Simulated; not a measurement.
## Run report: HfVSi, geometry relaxation (part 1 of 2)

System: HfVSi (P4/nmm, 6 atoms in the cell).
Method: DFT, PBEsol, PAW with the program's default frozen-core files, scalar-relativistic, no spin polarisation.

The structure derives from a Materials Project entry. It belongs to a series of runs on one base structure; here: product relaxed, PAW files. Figures and captions count atoms from 1; the log counts them from 0 in places.

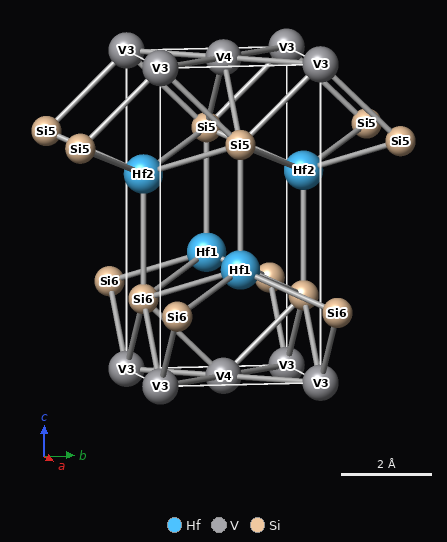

*The input geometry (ball-and-stick view of the cell of the calculation, seen slightly off an axis; bonded neighbours outside the cell are drawn too; atoms are numbered from 1 in the order of the input).*

### Input file
```yaml
crystal:
  lattice:
    - [3.64748886, 0.0, 0.0]
    - [0.0, 3.64748886, 0.0]
    - [0.0, 0.0, 7.13896844]
  atoms:
    - { symbol: Hf, position: [0.0, 0.5, 0.36036877] }
    - { symbol: Hf, position: [0.5, 0.0, 0.63963123] }
    - { symbol: V, position: [0.0, 0.0, 0.0] }
    - { symbol: V, position: [0.5, 0.5, 0.0] }
    - { symbol: Si, position: [0.0, 0.5, 0.75284077] }
    - { symbol: Si, position: [0.5, 0.0, 0.24715923] }
kpoints:
  mp_grid: { grid: [9, 9, 5] }
scf:
  occupations: { method: fermi_dirac, width: 0.05 }
hamiltonian:
  xc: pbesol
  pseudopotentials: { kind: paw }
output:
  forces: true
  stress: true
  eigenvalues: true
relax:
  f_tol: 0.005
  max_steps: 50
  cell: {}
```

Hardware: 2 threads of Arm Neoverse V2, 24 GiB of memory available, shared host.

Launched with:
```bash
dft run input.yaml --threads 2 --pin off --max-ram 5120MiB --backend cpu --events-out ev --progress --plain --runs-dir out
```

### Output
```
Engine: dft, aarch64-unknown-linux-gnu
Pseudopotentials: kind: paw
Pseudopotential: Hf, paw, valence charge 26, recommended cutoff 420 eV (normal), Hf.paw
Pseudopotential: V, paw, valence charge 13, recommended cutoff 420 eV (normal), V.paw
Pseudopotential: Si, paw, valence charge 4, recommended cutoff 420 eV (normal), Si.paw
Functional definition: PBEsol
  exchange = pbesol_x
  correlation = pbesol_c
Crystal: 6 atoms, lattice volume = 94.978 Å³
Basis set: ecut = 420 eV, 1855 PW (Γ), exchange–correlation on 50×50×96 points (8 copies of the dense FFT grid, shifted against one another)
Bands: 52, of which v1, the nominal top of the filled ones, is band 43 counted from 1 (42 counted from 0)
Symmetry: 16 space group operations
Space group: P4/nmm (ITA 129), of the structure as read, at distance tolerance 4.6e-5 Å
k-points: 45 of 405
Non-local potential: Hf, projectors of the file, l = 0: 3, l = 1: 2, l = 2: 2, l = 3: 3
Non-local potential: V, projectors of the file, l = 0: 3, l = 1: 2, l = 2: 3, l = 3: 1
Non-local potential: Si, projectors of the file, l = 0: 2, l = 1: 2, l = 2: 2
PAW form: soft (Blöchl's): semilocal exchange-correlation on the pseudo side does not see the compensation charge
PAW frozen core: Hf, regenerated for the run's functional, and the local potential with it (the file was generated under x = pbe(κ = 0.804, μ = 0.2195149727645171), c = pbe(β = 0.06672455060314922))
PAW frozen core: V, regenerated for the run's functional, and the local potential with it (the file was generated under x = pbe(κ = 0.804, μ = 0.2195149727645171), c = pbe(β = 0.06672455060314922))
PAW frozen core: Si, regenerated for the run's functional, and the local potential with it (the file was generated under x = pbe(κ = 0.804, μ = 0.2195149727645171), c = pbe(β = 0.06672455060314922))
PAW one-centre angular grid: Hf, 590 points (default); XC on 64 Gauss nodes
PAW one-centre angular grid: V, 590 points (default); XC on 64 Gauss nodes
PAW one-centre angular grid: Si, 110 points (default); XC on 64 Gauss nodes
Initial density: superposition of atomic densities (neutral atoms: chi_scale 0, normalization atom), corrected by the library's trained network
Initial wavefunctions: pseudopotential atomic-orbital guess
Functional: x = pbesol(κ = 0.804, μ = 0.12345679012345678), c = pbesol(β = 0.046)
SCF iter   1: F=—  HF=-38214.279644 eV  |F-HF|=—  |Δ(HF+E_count)|=         —  Δρ=9.39e-3  dr2=1.46e-1  ethr=1.77e-3  ⟨swp⟩=6.0  Hψ=7764  notcnv=0  defer=3
preconditioner: auto → Kerker (q_TF=auto, 2.684 Å⁻¹)  [metal: Δε(μ)=0.038 eV  Ē_g=13.587 eV  σ=0.050 eV  W_gap=0.19  n_scr=38 (ndim 8)  ℏωp=31.0 eV  f_vac=0.000  D(μ)=2.55/eV (n_scr^D=16)]
SCF iter   2: F=—  HF=-38214.270190 eV  |F-HF|=—  |Δ(HF+E_count)|=   9.45e-3  Δρ=4.18e-3  dr2=3.50e-2  ethr=1.70e-4  ⟨swp⟩=2.0  Hψ=3011  notcnv=0  defer=71
SCF iter   3: F=—  HF=-38214.267608 eV  |F-HF|=—  |Δ(HF+E_count)|=   2.58e-3  Δρ=6.28e-4  dr2=8.25e-4  ethr=4.06e-5  ⟨swp⟩=2.0  Hψ=2746  notcnv=0  defer=71
SCF iter   4: F=—  HF=-38214.267559 eV  |F-HF|=—  |Δ(HF+E_count)|=   4.91e-5  Δρ=2.92e-4  dr2=1.77e-4  ethr=9.59e-7  ⟨swp⟩=2.1  Hψ=3438  notcnv=0  defer=71
SCF iter   5: F=—  HF=-38214.267450 eV  |F-HF|=—  |Δ(HF+E_count)|=   1.09e-4  Δρ=1.30e-4  dr2=2.27e-5  ethr=2.06e-7  ⟨swp⟩=2.0  Hψ=4108  notcnv=0  defer=71
SCF iter   6: F=—  HF=-38214.267543 eV  |F-HF|=—  |Δ(HF+E_count)|=   9.26e-5  Δρ=3.20e-5  dr2=1.71e-6  ethr=2.64e-8  ⟨swp⟩=2.0  Hψ=3500  notcnv=0  defer=71
SCF iter   7: F=—  HF=-38214.267542 eV  |F-HF|=—  |Δ(HF+E_count)|=   3.97e-7  Δρ=1.62e-5  dr2=5.09e-7  ethr=1.99e-9  ⟨swp⟩=2.0  Hψ=3860  notcnv=0  defer=71
SCF iter   8: F=-38214.267542 eV  HF=-38214.267542 eV  |F-HF|=1.46e-8  |Δ(HF+E_count)|=   6.85e-8  Δρ=3.38e-6  dr2=1.49e-8  ethr=1.16e-10  ⟨swp⟩=7.6  Hψ=9586  notcnv=0
SCF 1 converged in 8 iterations: F = -38214.267542 eV  dr2 = 1.49e-8
  greatest PAW one-centre occupation: 1.000 electrons in one spin orbital (limit 2), on the V atom at site 3 (counted from 0), in its partial waves of l = 0
relax step   1: F+E_penalty+E_count = -38214.26754242 eV  Δ(F+E_penalty+E_count) = +0.000e0 eV  max|allowed force component| = 1.391e-2 eV/Å  Δτ_max = 0.0000 Å  P = -3.060 GPa  Ω = 94.978 Å³  (8 SCF iters, dr2 threshold 1.00e-7 eV, accepted)
Crystal: 6 atoms, lattice volume = 91.742 Å³
Basis set: ecut = 420 eV, 1783 PW (Γ), exchange–correlation on 50×50×96 points (8 copies of the dense FFT grid, shifted against one another)
Initial density: handed on by an earlier stage of this run
Initial wavefunctions: those handed on with the density
iter 1 solved again at ethr=2.10e-4 eV; its pass at ethr=3.10e-3 eV (dr2=1.80e-1 eV) is discarded
SCF iter   1: F=—  HF=-38214.277673 eV  |F-HF|=—  |Δ(HF+E_count)|=         —  Δρ=7.03e-3  dr2=1.75e-1  ethr=2.10e-4  ⟨swp⟩=1.2  Hψ=10195  notcnv=0
preconditioner: auto → Kerker (q_TF=auto, 2.699 Å⁻¹)  [metal: Δε(μ)=0.042 eV  Ē_g=13.581 eV  σ=0.050 eV  W_gap=0.20  n_scr=38 (ndim 8)  ℏωp=31.5 eV  f_vac=0.000  D(μ)=2.67/eV (n_scr^D=16)]
SCF iter   2: F=—  HF=-38214.268778 eV  |F-HF|=—  |Δ(HF+E_count)|=   8.90e-3  Δρ=3.43e-3  dr2=5.72e-2  ethr=2.03e-4  ⟨swp⟩=2.0  Hψ=2662  notcnv=0
SCF iter   3: F=—  HF=-38214.264576 eV  |F-HF|=—  |Δ(HF+E_count)|=   4.20e-3  Δρ=4.83e-4  dr2=1.18e-3  ethr=6.65e-5  ⟨swp⟩=2.0  Hψ=2741  notcnv=0
SCF iter   4: F=—  HF=-38214.264507 eV  |F-HF|=—  |Δ(HF+E_count)|=   6.92e-5  Δρ=3.85e-4  dr2=2.30e-4  ethr=1.37e-6  ⟨swp⟩=2.0  Hψ=3989  notcnv=0
SCF iter   5: F=—  HF=-38214.264299 eV  |F-HF|=—  |Δ(HF+E_count)|=   2.08e-4  Δρ=1.41e-4  dr2=2.86e-5  ethr=2.68e-7  ⟨swp⟩=2.0  Hψ=4176  notcnv=0
SCF iter   6: F=—  HF=-38214.264365 eV  |F-HF|=—  |Δ(HF+E_count)|=   6.60e-5  Δρ=5.65e-5  dr2=4.63e-6  ethr=3.33e-8  ⟨swp⟩=2.0  Hψ=4188  notcnv=0
SCF iter   7: F=-38214.264363 eV  HF=-38214.264363 eV  |F-HF|=1.72e-7  |Δ(HF+E_count)|=   1.63e-6  Δρ=1.25e-5  dr2=1.63e-7  ethr=6.98e-10  ⟨swp⟩=3.9  Hψ=10649  notcnv=0
the search or the solves at the SCF's close seem to have found levels that the self-consistency loop had missed (the run counts 1). By its estimate they hold under 1e-12 electrons; where the run keeps them, the occupations were computed again with them
SCF 2 converged in 7 iterations: F = -38214.264363 eV  dr2 = 1.63e-7
relax step   2: F+E_penalty+E_count = -38214.26436308 eV  Δ(F+E_penalty+E_count) = +3.179e-3 eV  max|allowed force component| = 2.612e-1 eV/Å  Δτ_max = 0.0226 Å  P = +2.750 GPa  Ω = 91.742 Å³  energy of the carried Pulay correction = +9.659e-4 eV  (7 SCF iters, dr2 threshold 6.00e-7 eV, rejected (line search))
Crystal: 6 atoms, lattice volume = 93.506 Å³
Basis set: ecut = 420 eV, 1831 PW (Γ), exchange–correlation on 50×50×96 points (8 copies of the dense FFT grid, shifted against one another)
iter 1 solved again at ethr=1.16e-4 eV; its pass at ethr=3.10e-3 eV (dr2=1.00e-1 eV) is discarded
SCF iter   1: F=—  HF=-38214.292400 eV  |F-HF|=—  |Δ(HF+E_count)|=         —  Δρ=5.01e-3  dr2=1.00e-1  ethr=1.16e-4  ⟨swp⟩=1.3  Hψ=9022  notcnv=0
preconditioner: auto → Kerker (q_TF=auto, 2.691 Å⁻¹)  [metal: Δε(μ)=0.052 eV  Ē_g=13.500 eV  σ=0.050 eV  W_gap=0.25  n_scr=38 (ndim 8)  ℏωp=31.2 eV  f_vac=0.000  D(μ)=2.55/eV (n_scr^D=16)]
SCF iter   2: F=—  HF=-38214.287546 eV  |F-HF|=—  |Δ(HF+E_count)|=   4.85e-3  Δρ=2.52e-3  dr2=3.42e-2  ethr=1.16e-4  ⟨swp⟩=1.0  Hψ=2341  notcnv=0
SCF iter   3: F=—  HF=-38214.284802 eV  |F-HF|=—  |Δ(HF+E_count)|=   2.74e-3  Δρ=3.29e-4  dr2=7.53e-4  ethr=3.97e-5  ⟨swp⟩=1.6  Hψ=2379  notcnv=0
SCF iter   4: F=—  HF=-38214.284722 eV  |F-HF|=—  |Δ(HF+E_count)|=   8.01e-5  Δρ=1.41e-4  dr2=2.67e-5  ethr=8.76e-7  ⟨swp⟩=2.0  Hψ=2733  notcnv=0
SCF iter   5: F=—  HF=-38214.284818 eV  |F-HF|=—  |Δ(HF+E_count)|=   9.57e-5  Δρ=8.40e-5  dr2=6.59e-6  ethr=3.11e-8  ⟨swp⟩=2.0  Hψ=4196  notcnv=0
SCF iter   6: F=—  HF=-38214.284809 eV  |F-HF|=—  |Δ(HF+E_count)|=   8.91e-6  Δρ=2.60e-5  dr2=1.60e-6  ethr=7.66e-9  ⟨swp⟩=2.0  Hψ=4183  notcnv=0
SCF iter   7: F=—  HF=-38214.284808 eV  |F-HF|=—  |Δ(HF+E_count)|=   5.84e-7  Δρ=8.52e-6  dr2=9.76e-8  ethr=1.86e-9  ⟨swp⟩=2.0  Hψ=3533  notcnv=0
SCF iter   8: F=—  HF=-38214.284808 eV  |F-HF|=—  |Δ(HF+E_count)|=   2.17e-8  Δρ=1.51e-6  dr2=2.87e-9  ethr=1.14e-10  ⟨swp⟩=2.0  Hψ=4189  notcnv=0
SCF iter   9: F=—  HF=-38214.284808 eV  |F-HF|=—  |Δ(HF+E_count)|=  9.90e-10  Δρ=4.13e-7  dr2=1.83e-10  ethr=3.34e-12  ⟨swp⟩=2.0  Hψ=3539  notcnv=0
SCF iter  10: F=-38214.284808 eV  HF=-38214.284808 eV  |F-HF|=3.64e-11  |Δ(HF+E_count)|=  2.91e-11  Δρ=1.24e-7  dr2=1.87e-11  ethr=1.00e-12  ⟨swp⟩=4.6  Hψ=8470  notcnv=0
SCF 3 converged in 10 iterations: F = -38214.284808 eV  dr2 = 1.87e-11
relax step   3: F+E_penalty+E_count = -38214.28480814 eV  Δ(F+E_penalty+E_count) = -1.727e-2 eV  max|allowed force component| = 2.569e-2 eV/Å  Δτ_max = 0.0060 Å  P = -0.505 GPa  Ω = 93.506 Å³  energy of the carried Pulay correction = +4.352e-4 eV  (10 SCF iters, accepted)
Crystal: 6 atoms, lattice volume = 93.233 Å³
iter 1 solved again at ethr=1.40e-5 eV; its pass at ethr=3.10e-3 eV (dr2=1.20e-2 eV) is discarded
SCF iter   1: F=—  HF=-38214.285877 eV  |F-HF|=—  |Δ(HF+E_count)|=         —  Δρ=1.62e-3  dr2=1.21e-2  ethr=1.40e-5  ⟨swp⟩=1.1  Hψ=7917  notcnv=0
preconditioner: auto → Kerker (q_TF=auto, 2.692 Å⁻¹)  [metal: Δε(μ)=0.077 eV  Ē_g=13.551 eV  σ=0.050 eV  W_gap=0.35  n_scr=38 (ndim 8)  ℏωp=31.2 eV  f_vac=0.000  D(μ)=2.49/eV (n_scr^D=16)]
SCF iter   2: F=—  HF=-38214.285275 eV  |F-HF|=—  |Δ(HF+E_count)|=   6.03e-4  Δρ=8.68e-4  dr2=4.50e-3  ethr=1.40e-5  ⟨swp⟩=1.0  Hψ=2340  notcnv=0
SCF iter   3: F=—  HF=-38214.284846 eV  |F-HF|=—  |Δ(HF+E_count)|=   4.29e-4  Δρ=1.39e-4  dr2=8.86e-5  ethr=5.23e-6  ⟨swp⟩=1.8  Hψ=2410  notcnv=0
SCF iter   4: F=—  HF=-38214.284937 eV  |F-HF|=—  |Δ(HF+E_count)|=   9.06e-5  Δρ=9.77e-5  dr2=1.00e-5  ethr=1.03e-7  ⟨swp⟩=2.0  Hψ=4178  notcnv=0
SCF iter   5: F=—  HF=-38214.284928 eV  |F-HF|=—  |Δ(HF+E_count)|=   9.12e-6  Δρ=3.88e-5  dr2=1.96e-6  ethr=1.16e-8  ⟨swp⟩=2.0  Hψ=4175  notcnv=0
SCF iter   6: F=-38214.284927 eV  HF=-38214.284927 eV  |F-HF|=1.20e-7  |Δ(HF+E_count)|=   8.70e-7  Δρ=1.11e-5  dr2=1.90e-7  ethr=6.98e-10  ⟨swp⟩=6.6  Hψ=9860  notcnv=0
SCF 4 converged in 6 iterations: F = -38214.284927 eV  dr2 = 1.90e-7
relax step   4: F+E_penalty+E_count = -38214.28492661 eV  Δ(F+E_penalty+E_count) = -1.185e-4 eV  max|allowed force component| = 6.394e-2 eV/Å  Δτ_max = 0.0089 Å  P = -0.045 GPa  Ω = 93.233 Å³  energy of the carried Pulay correction = +5.168e-4 eV  (6 SCF iters, dr2 threshold 6.00e-7 eV, accepted)
Crystal: 6 atoms, lattice volume = 93.142 Å³
Basis set: ecut = 420 eV, 1815 PW (Γ), exchange–correlation on 50×50×96 points (8 copies of the dense FFT grid, shifted against one another)
iter 1 solved again at ethr=9.52e-6 eV; its pass at ethr=3.10e-3 eV (dr2=8.19e-3 eV) is discarded
SCF iter   1: F=—  HF=-38214.285950 eV  |F-HF|=—  |Δ(HF+E_count)|=         —  Δρ=1.24e-3  dr2=8.17e-3  ethr=9.52e-6  ⟨swp⟩=1.3  Hψ=7690  notcnv=0
preconditioner: auto → Kerker (q_TF=auto, 2.692 Å⁻¹)  [metal: Δε(μ)=0.071 eV  Ē_g=13.528 eV  σ=0.050 eV  W_gap=0.33  n_scr=38 (ndim 8)  ℏωp=31.3 eV  f_vac=0.000  D(μ)=2.49/eV (n_scr^D=16)]
SCF iter   2: F=—  HF=-38214.285549 eV  |F-HF|=—  |Δ(HF+E_count)|=   4.02e-4  Δρ=6.91e-4  dr2=3.21e-3  ethr=9.51e-6  ⟨swp⟩=1.0  Hψ=2340  notcnv=0
SCF iter   3: F=—  HF=-38214.285243 eV  |F-HF|=—  |Δ(HF+E_count)|=   3.06e-4  Δρ=1.03e-4  dr2=5.05e-5  ethr=3.73e-6  ⟨swp⟩=1.9  Hψ=2449  notcnv=0
SCF iter   4: F=—  HF=-38214.285312 eV  |F-HF|=—  |Δ(HF+E_count)|=   6.95e-5  Δρ=8.25e-5  dr2=7.14e-6  ethr=5.88e-8  ⟨swp⟩=2.0  Hψ=4175  notcnv=0
SCF iter   5: F=—  HF=-38214.285308 eV  |F-HF|=—  |Δ(HF+E_count)|=   4.55e-6  Δρ=3.11e-5  dr2=1.34e-6  ethr=8.30e-9  ⟨swp⟩=2.0  Hψ=4172  notcnv=0
SCF iter   6: F=-38214.285307 eV  HF=-38214.285307 eV  |F-HF|=1.20e-7  |Δ(HF+E_count)|=   6.39e-7  Δρ=8.80e-6  dr2=1.61e-7  ethr=3.09e-10  ⟨swp⟩=6.3  Hψ=10118  notcnv=0
SCF 5 converged in 6 iterations: F = -38214.285307 eV  dr2 = 1.61e-7
relax step   5: F+E_penalty+E_count = -38214.28530698 eV  Δ(F+E_penalty+E_count) = -3.804e-4 eV  max|allowed force component| = 4.181e-2 eV/Å  Δτ_max = 0.0060 Å  P = +0.204 GPa  Ω = 93.142 Å³  energy of the carried Pulay correction = +5.439e-4 eV  (6 SCF iters, dr2 threshold 2.65e-7 eV, accepted)
Crystal: 6 atoms, lattice volume = 93.240 Å³
iter 1 solved again at ethr=4.58e-7 eV; its pass at ethr=3.10e-3 eV (dr2=3.94e-4 eV) is discarded
SCF iter   1: F=—  HF=-38214.285443 eV  |F-HF|=—  |Δ(HF+E_count)|=         —  Δρ=2.71e-4  dr2=3.91e-4  ethr=4.58e-7  ⟨swp⟩=2.0  Hψ=7638  notcnv=0
preconditioner: auto → Kerker (q_TF=auto, 2.692 Å⁻¹)  [metal: Δε(μ)=0.078 eV  Ē_g=13.542 eV  σ=0.050 eV  W_gap=0.36  n_scr=38 (ndim 8)  ℏωp=31.2 eV  f_vac=0.000  D(μ)=2.51/eV (n_scr^D=16)]
SCF iter   2: F=—  HF=-38214.285435 eV  |F-HF|=—  |Δ(HF+E_count)|=   8.14e-6  Δρ=1.60e-4  dr2=1.58e-4  ethr=4.55e-7  ⟨swp⟩=1.0  Hψ=2340  notcnv=0
SCF iter   3: F=—  HF=-38214.285492 eV  |F-HF|=—  |Δ(HF+E_count)|=   5.65e-5  Δρ=2.13e-5  dr2=2.26e-6  ethr=1.84e-7  ⟨swp⟩=2.0  Hψ=2510  notcnv=0
SCF iter   4: F=—  HF=-38214.285491 eV  |F-HF|=—  |Δ(HF+E_count)|=   4.67e-7  Δρ=1.86e-5  dr2=3.60e-7  ethr=2.63e-9  ⟨swp⟩=2.0  Hψ=4171  notcnv=0
iter 5 did not close the SCF: its close was put off for the readings that it lacked (scf_convergence_deferred on its scf_iter line)
SCF iter   5: F=-38214.285491 eV  HF=-38214.285491 eV  |F-HF|=6.22e-8  |Δ(HF+E_count)|=   1.05e-7  Δρ=6.47e-6  dr2=6.11e-8  ethr=4.19e-10  ⟨swp⟩=2.0  Hψ=3720  notcnv=0
SCF iter   6: F=-38214.285491 eV  HF=-38214.285491 eV  |F-HF|=8.12e-9  |Δ(HF+E_count)|=   2.86e-8  Δρ=1.74e-6  dr2=1.02e-8  ethr=7.10e-11  ⟨swp⟩=2.3  Hψ=7249  notcnv=0
SCF 6 converged in 6 iterations: F = -38214.285491 eV  dr2 = 1.02e-8
relax step   6: F+E_penalty+E_count = -38214.28549116 eV  Δ(F+E_penalty+E_count) = -1.842e-4 eV  max|allowed force component| = 6.784e-3 eV/Å  Δτ_max = 0.0023 Å  P = -0.011 GPa  Ω = 93.240 Å³  energy of the carried Pulay correction = +5.147e-4 eV  (6 SCF iters, dr2 threshold 3.43e-7 eV, accepted)
Crystal: 6 atoms, lattice volume = 93.232 Å³
iter 1 solved again at ethr=1.92e-9 eV; its pass at ethr=3.10e-3 eV (dr2=1.65e-6 eV) is discarded
SCF iter   1: F=—  HF=-38214.285414 eV  |F-HF|=—  |Δ(HF+E_count)|=         —  Δρ=3.45e-5  dr2=1.61e-6  ethr=1.92e-9  ⟨swp⟩=2.0  Hψ=8396  notcnv=0
preconditioner: auto → Kerker (q_TF=auto, 2.692 Å⁻¹)  [metal: Δε(μ)=0.077 eV  Ē_g=13.539 eV  σ=0.050 eV  W_gap=0.35  n_scr=38 (ndim 8)  ℏωp=31.2 eV  f_vac=0.000  D(μ)=2.51/eV (n_scr^D=16)]
SCF iter   2: F=—  HF=-38214.285499 eV  |F-HF|=—  |Δ(HF+E_count)|=   8.54e-5  Δρ=1.99e-5  dr2=5.72e-7  ethr=1.87e-9  ⟨swp⟩=1.0  Hψ=2340  notcnv=0
SCF iter   3: F=—  HF=-38214.285499 eV  |F-HF|=—  |Δ(HF+E_count)|=   1.08e-7  Δρ=2.86e-6  dr2=1.31e-8  ethr=6.65e-10  ⟨swp⟩=2.0  Hψ=2904  notcnv=0
SCF iter   4: F=—  HF=-38214.285499 eV  |F-HF|=—  |Δ(HF+E_count)|=   2.35e-9  Δρ=1.34e-6  dr2=2.97e-9  ethr=1.53e-11  ⟨swp⟩=2.0  Hψ=3575  notcnv=0
iter 5 did not close the SCF: its close was put off for the readings that it lacked (scf_convergence_deferred on its scf_iter line)
SCF iter   5: F=-38214.285499 eV  HF=-38214.285499 eV  |F-HF|=1.22e-9  |Δ(HF+E_count)|=   2.47e-9  Δρ=6.72e-7  dr2=1.33e-9  ethr=3.45e-12  ⟨swp⟩=2.0  Hψ=4183  notcnv=0
SCF iter   6: F=-38214.285499 eV  HF=-38214.285499 eV  |F-HF|=5.82e-11  |Δ(HF+E_count)|=  1.89e-10  Δρ=2.23e-7  dr2=8.60e-11  ethr=1.55e-12  ⟨swp⟩=2.0  Hψ=7525  notcnv=0
SCF 7 converged in 6 iterations: F = -38214.285499 eV  dr2 = 8.60e-11
```

Time and hardware: the run behind this (6 atoms in its input) took 50 s of wall time on 2 threads of Arm Neoverse V2. The machine was shared, so the time is rough. The program was a development build.
